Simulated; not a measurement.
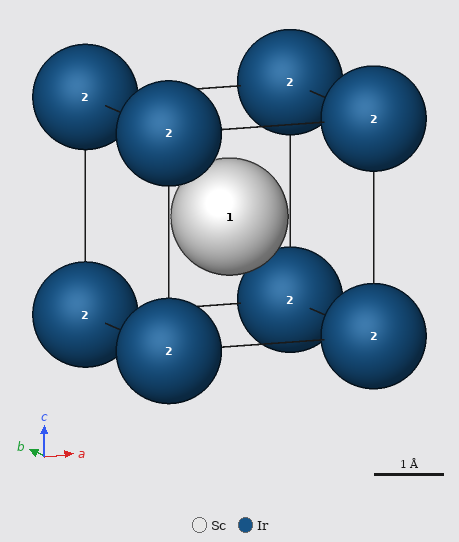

**Figure 1.** The structure (spheres-only view of the cell of the calculation, seen slightly off an axis; atoms are numbered from 1 in the order of the input). An atom can appear more than once, as a periodic image.

# Run report: ScIr, single-point calculation

- system: ScIr (Pm-3m, 2 atoms in the cell)
- method: DFT r2SCAN, scalar-relativistic, plane waves, PAW, no spin polarisation

The structure derives from an entry of the Crystallography Open Database. Figures and captions count atoms from 1; the log counts them from 0 in places.

### Output
```
Engine: dft, aarch64-unknown-linux-gnu
Pseudopotentials: kind: paw
Pseudopotential: Sc, paw, valence charge 11, recommended cutoff 500 eV (meta_gga), Sc.paw
Pseudopotential: Ir, paw, valence charge 17, recommended cutoff 500 eV (meta_gga), Ir.paw
Functional definition: r2SCAN
  parameter k0 = 0.174
  parameter k1 = 0.065
  parameter a1 = 4.9479
  exchange = r2scan_x(k0 = k0, k1 = k1, a1 = a1)
  correlation = r2scan_c
Crystal: 2 atoms, lattice volume = 32.953 Å³
Basis set: ecut = 500 eV, 847 PW (Γ), exchange–correlation on 96×96×96 points (64 copies of the dense FFT grid, shifted against one another)
Bands: 18, of which v1, the nominal top of the filled ones, is band 14 counted from 1 (13 counted from 0)
Symmetry: 48 space group operations
Space group: Pm-3m (ITA 221), of the structure as read, at distance tolerance 3.2e-5 Å
k-points: 20 of 216
Non-local potential: Sc, projectors of the file, l = 0: 3, l = 1: 2, l = 2: 3, l = 3: 1
Non-local potential: Ir, projectors of the file, l = 0: 3, l = 1: 2, l = 2: 2, l = 3: 1
PAW form: soft (Blöchl's): semilocal exchange-correlation on the pseudo side does not see the compensation charge
PAW frozen core: Sc, regenerated for the run's functional (the file was generated under x = pbe(κ = 0.804, μ = 0.2195149727645171), c = pbe(β = 0.06672455060314922))
PAW frozen core: Ir, regenerated for the run's functional (the file was generated under x = pbe(κ = 0.804, μ = 0.2195149727645171), c = pbe(β = 0.06672455060314922))
PAW one-centre angular grid: Sc, 590 points (default); XC on 160 Gauss nodes
PAW one-centre angular grid: Ir, 590 points (default); XC on 160 Gauss nodes
Initial density: superposition of atomic densities (neutral atoms: chi_scale 0, normalization atom), corrected by the library's trained network
Initial wavefunctions: pseudopotential atomic-orbital guess
Functional: x = r2scan, c = r2scan; τ floored in thin density (d = 2e-4 eV/Å³)
SCF iter   1: F=—  HF=-14091.378871 eV  |F-HF|=—  |Δ(HF+E_count)|=         —  Δρ=1.34e-2  dr2=6.27e-2  dr2_τ=5.53e-2  ethr=1.77e-3  ⟨swp⟩=3.9  Hψ=1424  notcnv=0
preconditioner: auto → none  [insulator: Δε(μ)=0.229 eV  Ē_g=5.846 eV  σ=0.100 eV  W_gap=0.89  n_scr=6 (ndim 8)  ℏωp=22.4 eV  f_vac=0.000  D(μ)=0.55/eV (n_scr^D=0)  ε∞_Penn≈15.7]
SCF iter   2: F=—  HF=-14091.453667 eV  |F-HF|=—  |Δ(HF+E_count)|=   7.48e-2  Δρ=1.64e-2  dr2=1.41e-1  dr2_τ=1.84e-2  ethr=2.24e-4  ⟨swp⟩=2.1  Hψ=758  notcnv=0
SCF iter   3: F=—  HF=-14091.432819 eV  |F-HF|=—  |Δ(HF+E_count)|=   2.08e-2  Δρ=5.42e-3  dr2=4.48e-3  dr2_τ=5.22e-4  ethr=2.24e-4  ⟨swp⟩=2.0  Hψ=541  notcnv=0
SCF iter   4: F=—  HF=-14091.433536 eV  |F-HF|=—  |Δ(HF+E_count)|=   7.16e-4  Δρ=2.21e-3  dr2=1.81e-3  dr2_τ=1.62e-4  ethr=1.60e-5  ⟨swp⟩=1.0  Hψ=360  notcnv=0
SCF iter   5: F=—  HF=-14091.433380 eV  |F-HF|=—  |Δ(HF+E_count)|=   1.55e-4  Δρ=1.97e-4  dr2=5.85e-6  dr2_τ=8.73e-7  ethr=6.46e-6  ⟨swp⟩=2.1  Hψ=449  notcnv=0
SCF iter   6: F=—  HF=-14091.433375 eV  |F-HF|=—  |Δ(HF+E_count)|=   5.66e-6  Δρ=2.85e-5  dr2=8.47e-8  dr2_τ=3.02e-8  ethr=3.57e-10  ⟨swp⟩=3.0  Hψ=1533  notcnv=0
SCF iter   7: F=—  HF=-14091.433375 eV  |F-HF|=—  |Δ(HF+E_count)|=   5.71e-8  Δρ=1.75e-5  dr2=1.95e-7  dr2_τ=1.33e-8  ethr=3.02e-10  ⟨swp⟩=2.0  Hψ=616  notcnv=0
SCF iter   8: F=-14091.433375 eV  HF=-14091.433375 eV  |F-HF|=7.53e-9  |Δ(HF+E_count)|=   2.11e-8  Δρ=3.93e-6  dr2=1.01e-8  dr2_τ=6.89e-10  ethr=3.02e-10  ⟨swp⟩=2.0  Hψ=1168  notcnv=0
the search or the solves at the SCF's close seem to have found levels that the self-consistency loop had missed (the run counts 1). By its estimate they hold under 1e-12 electrons; where the run keeps them, the occupations were computed again with them
SCF 1 converged in 8 iterations: F = -14091.433375 eV  dr2 = 1.01e-8
  greatest PAW one-centre occupation: 1.000 electrons in one spin orbital (limit 2), on the Ir atom at site 1 (counted from 0), in its partial waves of l = 1
SCF converged after 8 iterations
Free energy (F): -14091.433375 eV
Harris-Foulkes:  -14091.433375 eV  (|F-HF|=7.53e-9)
Internal energy: -14091.431537 eV  (E = F + TS)
E sigma→0 (E₀):  -14091.432456 eV
Entropy (-TS):   -0.001837 eV (-0.919 meV/atom)
Fermi energy:    18.083338 eV
--- Per-component energies (eV) ---
  E_band       = -301.981656
  E_kinetic    = 887.393388
  E_local      = -2016.674506  (includes V_loc(G=0)·N_el)
  E_nonlocal   = 155.028722
  E_hartree    = 740.459453
  E_xc         = -357.426687
  E_vxc        = -477.925189  (∫ρ·V_xc dr)
  E_paw        = -10213.662769  (= ΣΔE_a)
  E_vpaw       = -361.093077  (= ΣTr[D̂ρ^β])
  E_aug_tail   = -0.000002  (compensation charges beyond the density's cutoff)
  E_vtau       = 30.366874  (kinetic-family band-sum trace: ∫τ·v_τ [+ j·A + Jᵃ·Aᵃ] dr)
  E_ewald      = -3285.993752
  E_core_change = -0.555385  (= ΣΔE_core)
  E_smearing   = -0.001837  (= −TS)
  E_closure    = 0.000000  (closes the sum)
  Σ components = -14091.433375   (vs F -14091.433375, Δ=0.00e0)
--- Forces (eV/Å), atoms counted from 1 ---
  atom   1  Sc     0.00000000     0.00000000     0.00000000
  atom   2  Ir    -0.00000000     0.00000000    -0.00000000
  max |Σ_I F_I| component: 2.38e-29 eV/Å
--- Stress (GPa, compression-positive) ---
        1.428370      -0.000000       0.000000
       -0.000000       1.428370       0.000000
        0.000000       0.000000       1.428370
  P = ⅓ Tr σ = 1.4284 GPa (14.284 kbar)
--- Band table (eV; the first three rows and the last of 20) ---
  k-point 0: bands = ["-76.0905", "-33.2266", "-32.3384", "-32.3384", "-32.3384", "-10.7664", "-10.7664", "-10.7664", "9.6832", "12.9108", "12.9108", "16.0275", "16.0275", "16.0275", "20.6281", "20.6281", "22.6817", "22.6817"]
  k-point 1: bands = ["-76.0899", "-33.2361", "-32.3398", "-32.3366", "-32.3366", "-10.8459", "-10.7640", "-10.7640", "10.2422", "13.1325", "13.2943", "15.8900", "15.8900", "16.1526", "20.1228", "20.7154", "21.6444", "21.6444"]
  k-point 2: bands = ["-76.0888", "-33.2561", "-32.3415", "-32.3329", "-32.3329", "-11.0017", "-10.7592", "-10.7592", "11.6016", "13.6700", "14.2255", "15.6354", "15.6354", "16.4307", "19.0566", "19.9228", "20.4022", "20.4022"]
  k-point 19: bands = ["-76.0837", "-33.1464", "-32.4004", "-32.4004", "-32.4004", "-11.0007", "-11.0007", "-11.0007", "14.0922", "14.0922", "14.0922", "16.9725", "16.9725", "16.9725", "17.9117", "17.9117", "22.7652", "22.8201"]
```

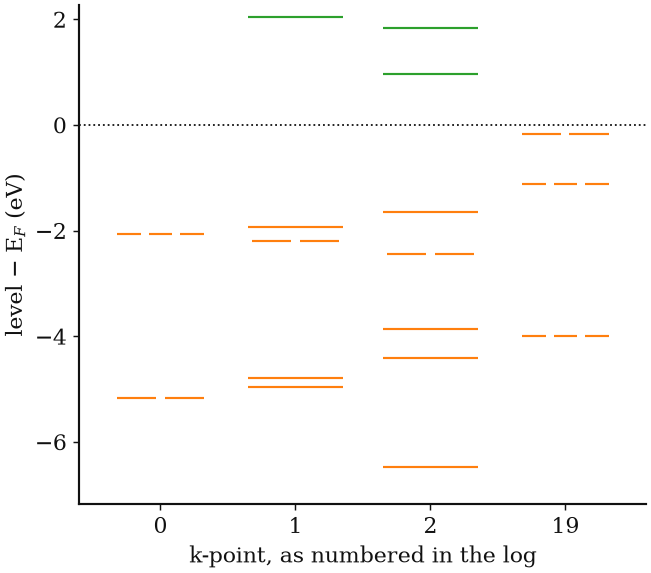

**Figure 2.** Kohn–Sham levels near the Fermi level (dotted) at the few k-points that the log prints; levels within 0.02 eV of each other stand side by side. The system is metallic on the full mesh.

The run was set up as follows.

### The input
```yaml
crystal:
  lattice:
    - [3.206, 0.0, 0.0]
    - [0.0, 3.206, 0.0]
    - [0.0, 0.0, 3.206]
  atoms:
    - { symbol: Sc, position: [0.5, 0.5, 0.5] }
    - { symbol: Ir, position: [0.0, 0.0, 0.0] }
basis:
  ecutwfc: 500
kpoints:
  mp_grid: { grid: [6, 6, 6] }
hamiltonian:
  xc: r2scan
scf:
  occupations: { method: gaussian, width: 0.1 }
output:
  forces: true
  stress: true
  eigenvalues: true
```

Launched with:
```bash
dft run input.yaml --threads 1 --pin off --max-ram 2560MiB --backend cpu --events-out ev --progress --plain --runs-dir out
```

### Key numbers

```csv
quantity,value
outcome,converged
space group (tolerance 0.01 Å),Pm-3m (221)
electrons treated,28
free energy,−14091.4334 eV
Fermi energy,18.083 eV
gap on the k-point mesh,none (metallic)
pressure,1.43 GPa
largest force (length of the vector),under 0.001 eV/Å
hardware,"1 thread of Arm Neoverse V1, 24 GiB of memory available, shared host"
wall time,2.7 s
peak memory,0.35 GiB
```

### Remarks

Spin–orbit coupling is left out, which matters for Ir.
